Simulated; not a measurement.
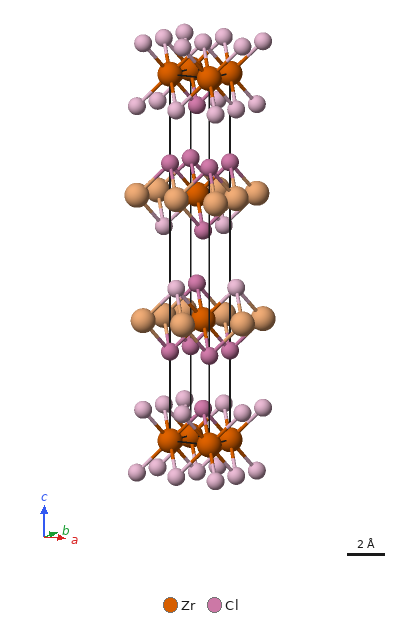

The starting structure (ball-and-stick view of the cell 3 times as large as that of the calculation, set on its symmetry axes, seen at an oblique angle; neighbours outside the cell are drawn fainter). Near neighbours in the crystal (not all of them lie inside the picture): Zr has 6 Cl at 2.62 Å; Cl has 3 Zr at 2.62 Å.

Run report: ZrCl2, geometry relaxation

- system: ZrCl2 (R-3m, 3 atoms in the cell)
- method: DFT PBE+D3(BJ), scalar-relativistic, plane waves, PAW, no spin polarisation

The structure was made by swapping elements on the sites of another compound; it need not be a known phase. It belongs to a series of runs on one base structure; here: Mn -> Zr on all its sites, cell and atoms relaxed.

### Log
```
basis.fft_grid_basis auto: the FFT boxes are laid along the combinations [[1, 0, -1], [0, 1, -1], [0, 0, 1]] of the cell's own vectors, 3.296, 3.296 and 6.907 Å long. The dense box has 24×24×48 points. Along the cell's own vectors, as sized, it would have 48×48×48, 4.00 times as many. Of the 12 symmetry operations that the crystal satisfies within crystal.symmetry.tolerance (time reversal apart; of a slab, those that keep its plane) the dense box along the cell's own vectors carries 12, and the one as laid loses 8 of those. basis.fft_grid_basis: typed keeps the cell's own vectors: state it where this run's energies or levels are differenced outside the engine with another run's, or held beside a run that keeps those vectors.
Engine: dft, x86_64-unknown-linux-gnu
Pseudopotentials: kind: paw
Pseudopotential: Zr, paw, valence charge 12, recommended cutoff 420 eV (normal), Zr.paw
Pseudopotential: Cl, paw, valence charge 7, recommended cutoff 420 eV (normal), Cl.paw
Functional definition: PBE
  parameter kappa = 0.804
  parameter beta = 0.06672455060314922
  exchange = pbe_x(kappa = kappa, mu = beta*pi^2/3)
  correlation = pbe_c(beta = beta)
Crystal: 3 atoms, lattice volume = 62.476 Å³
Basis set: ecut = 420 eV, 1241 PW (Γ), FFT grids on a1−a3, a2−a3, a3, exchange–correlation on 48×48×96 points (8 copies of the dense FFT grid, shifted against one another)
Bands: 17, of which v1, the nominal top of the filled ones, is band 13 counted from 1 (12 counted from 0)
Symmetry: 12 space group operations
Space group: R-3m (ITA 166), of the structure as read, at distance tolerance 4.0e-5 Å
k-points: 344 of 3375
Non-local potential: Zr, projectors of the file, l = 0: 3, l = 1: 2, l = 2: 2, l = 3: 2
Non-local potential: Cl, projectors of the file, l = 0: 2, l = 1: 2, l = 2: 2
PAW form: soft (Blöchl's): semilocal exchange-correlation on the pseudo side does not see the compensation charge
PAW one-centre angular grid: Zr, 590 points (default); XC on 64 Gauss nodes
PAW one-centre angular grid: Cl, 110 points (default); XC on 64 Gauss nodes
Initial density: superposition of atomic densities (neutral atoms: chi_scale 0, normalization atom), corrected by the library's trained network
Initial wavefunctions: pseudopotential atomic-orbital guess
Functional: x = pbe(κ = 0.804, μ = 0.2195149727645171), c = pbe(β = 0.06672455060314922)
SCF iter   1: F=—  HF=-6348.465792 eV  |F-HF|=—  |Δ(HF+E_count)|=         —  Δρ=2.86e-3  dr2=1.46e-2  ethr=1.77e-3  ⟨swp⟩=5.9  Hψ=29818  notcnv=0
preconditioner: auto → LDOS  [metal: Δε(μ)=0.003 eV  Ē_g=9.982 eV  σ=0.100 eV  W_gap=0.02  n_scr=16 (ndim 8)  ℏωp=19.9 eV  f_vac=0.033  D(μ)=1.36/eV (n_scr^D=4)  β→1.0]
SCF iter   2: F=—  HF=-6348.464190 eV  |F-HF|=—  |Δ(HF+E_count)|=   1.60e-3  Δρ=1.31e-3  dr2=1.58e-3  ethr=5.61e-5  ⟨swp⟩=2.3  Hψ=10761  notcnv=0
SCF iter   3: F=—  HF=-6348.464071 eV  |F-HF|=—  |Δ(HF+E_count)|=   1.18e-4  Δρ=8.05e-4  dr2=7.89e-4  ethr=6.07e-6  ⟨swp⟩=2.0  Hψ=8759  notcnv=0
SCF iter   4: F=—  HF=-6348.463909 eV  |F-HF|=—  |Δ(HF+E_count)|=   1.62e-4  Δρ=2.05e-4  dr2=8.30e-5  ethr=3.04e-6  ⟨swp⟩=2.0  Hψ=7909  notcnv=0
SCF iter   5: F=—  HF=-6348.463893 eV  |F-HF|=—  |Δ(HF+E_count)|=   1.60e-5  Δρ=4.98e-5  dr2=3.78e-6  ethr=3.19e-7  ⟨swp⟩=2.0  Hψ=7953  notcnv=0
SCF iter   6: F=-6348.463892 eV  HF=-6348.463892 eV  |F-HF|=4.11e-8  |Δ(HF+E_count)|=   6.57e-7  Δρ=7.38e-6  dr2=6.12e-8  ethr=3.85e-10  ⟨swp⟩=4.2  Hψ=26360  notcnv=0
SCF 1 converged in 6 iterations: F = -6348.463892 eV  dr2 = 6.12e-8
  greatest PAW one-centre occupation: 0.996 electrons in one spin orbital (limit 2), on the Zr atom at site 0 (counted from 0), in its partial waves of l = 0
relax step   1: F+E_penalty+E_count = -6348.46389216 eV  Δ(F+E_penalty+E_count) = +0.000e0 eV  max|allowed force component| = 9.707e-3 eV/Å  Δτ_max = 0.0000 Å  P = -0.002 GPa  Ω = 62.476 Å³  (6 SCF iters, dr2 threshold 1.00e-7 eV, accepted)
Initial density: handed on by an earlier stage of this run
Initial wavefunctions: pseudopotential atomic-orbital guess (no wavefunctions were taken with the density)
iter 1 solved again at ethr=2.34e-7 eV; its pass at ethr=3.10e-3 eV (dr2=6.09e-5 eV) is discarded
SCF iter   1: F=—  HF=-6348.463896 eV  |F-HF|=—  |Δ(HF+E_count)|=         —  Δρ=7.25e-6  dr2=6.08e-8  ethr=2.34e-7  ⟨swp⟩=3.4  Hψ=45162  notcnv=0
preconditioner: auto → LDOS  [metal: Δε(μ)=0.014 eV  Ē_g=9.923 eV  σ=0.100 eV  W_gap=0.08  n_scr=16 (ndim 8)  ℏωp=19.9 eV  f_vac=0.030  D(μ)=1.36/eV (n_scr^D=4)  β→1.0]
SCF iter   2: F=—  HF=-6348.463892 eV  |F-HF|=—  |Δ(HF+E_count)|=   3.99e-6  Δρ=5.70e-6  dr2=4.01e-8  ethr=2.34e-10  ⟨swp⟩=2.7  Hψ=10935  notcnv=0
SCF iter   3: F=—  HF=-6348.463892 eV  |F-HF|=—  |Δ(HF+E_count)|=   1.20e-8  Δρ=1.22e-6  dr2=9.51e-10  ethr=1.54e-10  ⟨swp⟩=2.0  Hψ=8225  notcnv=0
SCF iter   4: F=-6348.463892 eV  HF=-6348.463892 eV  |F-HF|=5.46e-12  |Δ(HF+E_count)|=  3.57e-10  Δρ=2.77e-7  dr2=3.91e-11  ethr=1.00e-12  ⟨swp⟩=6.4  Hψ=25798  notcnv=0
SCF 2 converged in 4 iterations: F = -6348.463892 eV  dr2 = 3.91e-11
relax step   2: F+E_penalty+E_count = -6348.46389220 eV  Δ(F+E_penalty+E_count) = -3.685e-8 eV  max|allowed force component| = 9.673e-3 eV/Å  Δτ_max = 0.0000 Å  P = -0.002 GPa  Ω = 62.476 Å³  stress off target by 7.41e-2 GPa  SCF on the basis re-selected at this cell (its energy is not comparable with the rows above)  (4 SCF iters)
```

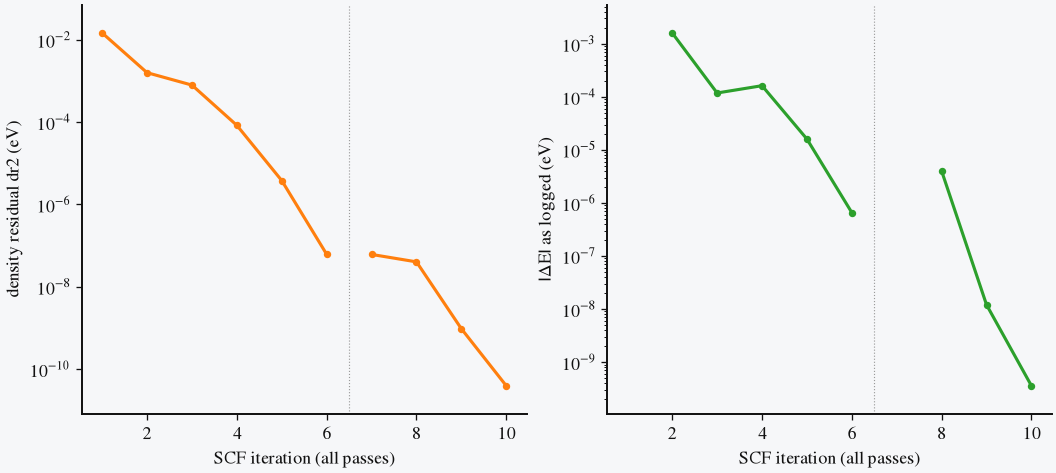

Convergence of the self-consistent field: density residual dr2 and size of the energy change against the SCF iteration. The dotted lines part the SCF passes of the relaxation: geometry steps, rejected trials and re-solves on a re-selected basis. The passes take 6 and 4 iterations.

```
basis re-selected at this cell: Δ(F+E_penalty+E_count) = -3.685e-8 eV, ΔP = -0.001 GPa vs the last step (what re-selecting the basis moved, of the pressure what is left beyond the Pulay correction that the steps carried, after the strain that the cell walked since its last selection, with what the two solves' SCF thresholds leave and, on support functions, any second-order correction that the steps lacked; it is no measure of the basis error at this ecutwfc). This SCF's stress stands 7.41e-2 GPa from its target on what of the cell is left free (relax.cell.stress_tol is 1.00e-1 GPa) and its largest allowed force component is 9.67e-3 eV/Å (relax.f_tol is 1.00e-2 eV/Å): within both
SCF converged after 4 iterations
Free energy (F): -6348.463892 eV
Harris-Foulkes:  -6348.463892 eV  (|F-HF|=5.46e-12)
Internal energy: -6348.457070 eV  (E = F + TS)
E sigma→0 (E₀):  -6348.460481 eV
Entropy (-TS):   -0.006823 eV (-2.274 meV/atom)
Fermi energy:    9.809605 eV
--- Per-component energies (eV) ---
  E_band       = -145.618607
  E_kinetic    = 659.220575
  E_local      = -1427.748226  (includes V_loc(G=0)·N_el)
  E_nonlocal   = 136.974792
  E_hartree    = 498.556639
  E_xc         = -377.497057
  E_vxc        = -437.285060  (∫ρ·V_xc dr)
  E_paw        = -4272.530525  (= ΣΔE_a)
  E_vpaw       = -73.894276  (= ΣTr[D̂ρ^β])
  E_aug_tail   = 0.000204  (compensation charges beyond the density's cutoff)
  E_ewald      = -1564.466406
  E_disp       = -0.967065  (pairwise vdW)
  E_smearing   = -0.006823  (= −TS)
  E_closure    = 0.000000  (closes the sum)
  Σ components = -6348.463892   (vs F -6348.463892, Δ=0.00e0)
--- Forces (eV/Å), atoms counted from 1 ---
  atom   1  Zr    -0.00000000     0.00000000     0.00000000
  atom   2  Cl     0.00000000    -0.00000000     0.00967321
  atom   3  Cl     0.00000000     0.00000000    -0.00967321
  max |Σ_I F_I| component: 1.31e-31 eV/Å
--- Stress (GPa, compression-positive) ---
        0.033857       0.000000       0.000000
        0.000000       0.033857      -0.000000
        0.000000      -0.000000      -0.074097
  P = ⅓ Tr σ = -0.0021 GPa (-0.021 kbar)
--- Band table (eV; the first three rows and the last of 344) ---
  k-point 0: bands = ["-39.8254", "-18.0437", "-17.5939", "-17.5939", "-7.9585", "-7.2191", "2.3355", "5.2143", "5.4894", "5.4894", "6.4194", "6.4194", "8.4974", "10.4534", "10.4534", "12.2708", "12.2708"]
  k-point 1: bands = ["-39.8223", "-18.0363", "-17.6240", "-17.6002", "-7.9155", "-7.2104", "2.4108", "5.0257", "5.4783", "5.5167", "6.1719", "6.3619", "8.5734", "10.3512", "10.5441", "12.2640", "12.3052"]
  k-point 2: bands = ["-39.8136", "-18.0153", "-17.7079", "-17.6180", "-7.7936", "-7.1843", "2.6213", "4.6695", "5.4234", "5.4353", "5.5601", "6.2202", "8.7577", "10.1396", "10.8063", "12.2862", "12.3965"]
  k-point 343: bands = ["-39.8223", "-18.0369", "-17.6239", "-17.6002", "-7.7183", "-7.4369", "3.2459", "3.8354", "5.4926", "5.5366", "6.0994", "6.2783", "9.0995", "10.3743", "10.5742", "12.1958", "12.3177"]
--- Relaxed structure (1 steps of the walk, 1 accepted, 1 SCFs on fresh bases) ---
  F+E_penalty+E_count = -6348.46389220 eV   max|allowed force component| = 9.673e-3 eV/Å   (the final SCF, on the basis selected at the relaxed cell)
  cell:  # Å, volume = 62.4759 Å³
    - [1.648105303102049, 0.9515340403988171, 6.6397538124]
    - [-1.648105303102049, 0.9515340403988171, 6.6397538124]
    - [0.0, -1.9030680807976341, 6.6397538124]
  atoms:
    - { symbol: Zr, position: [0.0, 0.0, 0.0] }
    - { symbol: Cl, position: [0.2432038643, 0.2432038643, 0.2432038643] }
    - { symbol: Cl, position: [0.7567961356999999, 0.7567961356999999, 0.7567961356999999] }
```

This output came from the following input.

### The input
```yaml
crystal:
  lattice:
    - [1.6481053031, 0.9515340404, 6.6397538124]
    - [-1.6481053031, 0.9515340404, 6.6397538124]
    - [0.0, -1.9030680808, 6.6397538124]
  atoms:
    - { symbol: Zr, position: [0.0, 0.0, 0.0] }
    - { symbol: Cl, position: [0.2432038643, 0.2432038643, 0.2432038643] }
    - { symbol: Cl, position: [0.7567961357, 0.7567961357, 0.7567961357] }
basis:
  ecutwfc: 420
kpoints:
  mp_grid: { grid: [15, 15, 15] }
hamiltonian:
  xc: pbe
  dispersion: d3bj
scf:
  occupations: { method: gaussian, width: 0.1 }
output:
  forces: true
  stress: true
  eigenvalues: true
relax:
  adjacent_minimum: "off"
  f_tol: 0.01
  max_steps: 60
  cell: { stress_tol: 0.1 }
```

### Key numbers

| quantity | value |
| --- | --- |
| outcome | converged |
| space group (tolerance 0.01 Å) | R-3m (166) |
| electrons treated | 26 |
| free energy | −6348.4639 eV |
| Fermi energy | 9.810 eV |
| gap on the k-point mesh | none (metallic) |
| pressure | 0.00 GPa |
| final volume | 62.48 Å³ |
| largest force (length of the vector) at the end | 0.010 eV/Å |
| final cell | a = 6.907 Å, b = 6.907 Å, c = 6.907 Å, α = 27.61°, β = 27.61°, γ = 27.61° |
| hardware | 1 thread of an x86-64 CPU, shared host |
| wall time | 28 s |
| peak memory | 0.66 GiB |
